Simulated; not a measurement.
Single-point calculation of Ge$_{4}$H$_{4}$Se$_{6}$

The run: single-point calculation of Ge$_{4}$H$_{4}$Se$_{6}$ ((HGe)4Se6 adamantane). Method and program: RKS PBE-D4/def2-SVP.

The geometry comes from this level: PBE-D4/def2-SVP. Figures and captions count atoms from 1; the log counts them from 0 in places.

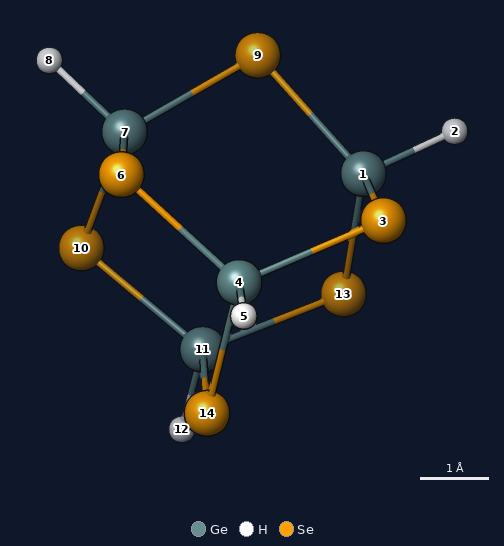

*The structure as given in the input (ball-and-stick view, seen at a tilt; atoms are numbered from 1 in the order of the input). Sticks mark near contacts.*

## Summary

```csv
quantity,value
outcome,converged
total energy,−618078.1151 eV
mean-field energy,−618076.8382 eV
dispersion energy,−1.2770 eV
SCF solution under orbital rotations,stable
HOMO,−5.82 eV
LUMO,−2.79 eV
largest force (length of the vector),0.003 eV/Å
dipole moment,0.00 D
hardware,"4 threads of Arm Neoverse V2, 23 GiB of memory available, shared host"
wall time,18 s (CPU time 68 s)
peak memory,1.3 GiB
```

## Input
```yaml
crystal:
  periodic: [false, false, false]
  atoms:
    - {symbol: Ge, position_ang: [-0.530058, -0.179027, 2.157516]}
    - {symbol: H, position_ang: [-0.899373, -0.303827, 3.660496]}
    - {symbol: Se, position_ang: [1.568305, 0.947745, 2.147881]}
    - {symbol: Ge, position_ang: [1.959728, 1.042870, -0.199573]}
    - {symbol: H, position_ang: [3.324918, 1.769392, -0.338584]}
    - {symbol: Se, position_ang: [2.309548, -1.087041, -1.206504]}
    - {symbol: Ge, position_ang: [0.145533, -2.033671, -0.900545]}
    - {symbol: H, position_ang: [0.247026, -3.450347, -1.527949]}
    - {symbol: Se, position_ang: [-0.421986, -2.427303, 1.378894]}
    - {symbol: Se, position_ang: [-1.568599, -0.947768, -2.147653]}
    - {symbol: Ge, position_ang: [-1.575209, 1.169812, -1.057459]}
    - {symbol: H, position_ang: [-2.672574, 1.984812, -1.793980]}
    - {symbol: Se, position_ang: [-2.309207, 1.087364, 1.206875]}
    - {symbol: Se, position_ang: [0.421938, 2.427008, -1.379423]}
basis:
  gaussian: {orbitals: def2-SVP, initial_orbitals: start.molden}
hamiltonian: {xc: pbe, dispersion: d4}
scf: {omitted_lower_state_checks: [starts]}
output: {forces: true, orbitals: {seedname: orbitals}}
```

Run as:
```bash
dft run in.yaml --threads 4 --pin off --events-out ev --progress --plain --max-ram 6963MiB
```

## Log
```
Functional definition: PBE
  name "PBE"
  cite "Perdew, Burke & Ernzerhof, Phys. Rev. Lett. 77, 3865 (1996) doi:10.1103/PhysRevLett.77.3865"
  parent pbe
  parameter kappa = 0.804
  parameter beta = 0.06672455060314922
  exchange = pbe_x(kappa = kappa, mu = beta*pi^2/3)
  correlation = pbe_c(beta = beta)
these checks for a lower state are left out or cut short: starts
3712 factors; their error is unknown
mean field evaluation 1: about -618077.1946 eV, gradient 1.5e1 eV
mean field evaluation 2: about -618077.5463 eV, gradient 3.5e-1 eV
mean field evaluation 4: about -618076.8381 eV, gradient 1.1e-3 eV
mean field -618076.83811112 eV, -22713.9048530556 hartree, gradient 2.0e-5 eV, S^2 0.000000; 0 other end points of the search recorded, 0 dependent functions left out
the calculation of the forces begins
reference -618076.83815734 eV, -22713.9048547543 hartree; 168, 168 occupied and 172, 172 virtual orbitals, 3712 factors
Total energy: -618078.11512069 eV, -22713.9517822919 hartree
Atom 0 at    -0.530058    -0.179027     2.157516 Å, force    -0.000662     0.000088     0.002356 eV/Å
Atom 1 at    -0.899373    -0.303827     3.660496 Å, force     0.000889     0.000364    -0.003091 eV/Å
Atom 2 at     1.568305     0.947745     2.147881 Å, force    -0.000649    -0.000498    -0.001057 eV/Å
Atom 3 at     1.959728     1.042870    -0.199573 Å, force     0.002160     0.000944    -0.000073 eV/Å
Atom 4 at     3.324918     1.769392    -0.338584 Å, force    -0.002766    -0.001502     0.000293 eV/Å
Atom 5 at     2.309548    -1.087041    -1.206504 Å, force    -0.001168     0.000587     0.000281 eV/Å
Atom 6 at     0.145533    -2.033671    -0.900545 Å, force     0.000218    -0.002283    -0.000627 eV/Å
Atom 7 at     0.247026    -3.450347    -1.527949 Å, force    -0.000413     0.002868     0.001362 eV/Å
Atom 8 at    -0.421986    -2.427303     1.378894 Å, force     0.000271     0.001077    -0.000618 eV/Å
Atom 9 at    -1.568599    -0.947768    -2.147653 Å, force     0.000774     0.000449     0.000580 eV/Å
Atom 10 at    -1.575209     1.169812    -1.057459 Å, force    -0.001656     0.001478    -0.000806 eV/Å
Atom 11 at    -2.672574     1.984812    -1.793980 Å, force     0.002289    -0.001773     0.001256 eV/Å
Atom 12 at    -2.309207     1.087364     1.206875 Å, force     0.001019    -0.000915    -0.000682 eV/Å
Atom 13 at     0.421938     2.427008    -1.379423 Å, force    -0.000306    -0.000884     0.000827 eV/Å
Dipole moment:    -0.000005    -0.000020    -0.000071 e Å
Checks for a lower state left out: starts
```

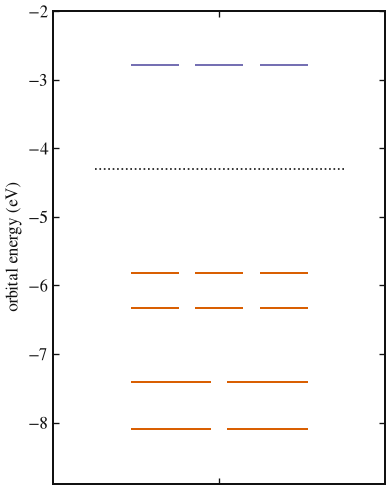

*Orbital energies near the frontier; the dotted line parts filled from empty levels, and levels within 0.02 eV of each other stand side by side.*

Highest filled −5.82 eV, lowest empty −2.79 eV, 3.03 eV apart.

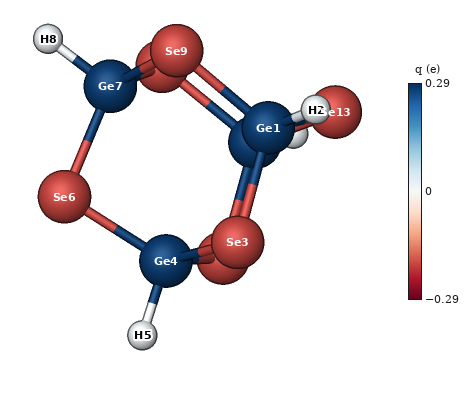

*Mulliken charges, as the colour of each atom (ball-and-stick view, seen at a tilt; atoms are numbered from 1 in the order of the input; Mulliken charges depend strongly on the basis).*

By element: Ge +0.27, H +0.02 and Se −0.19 e.
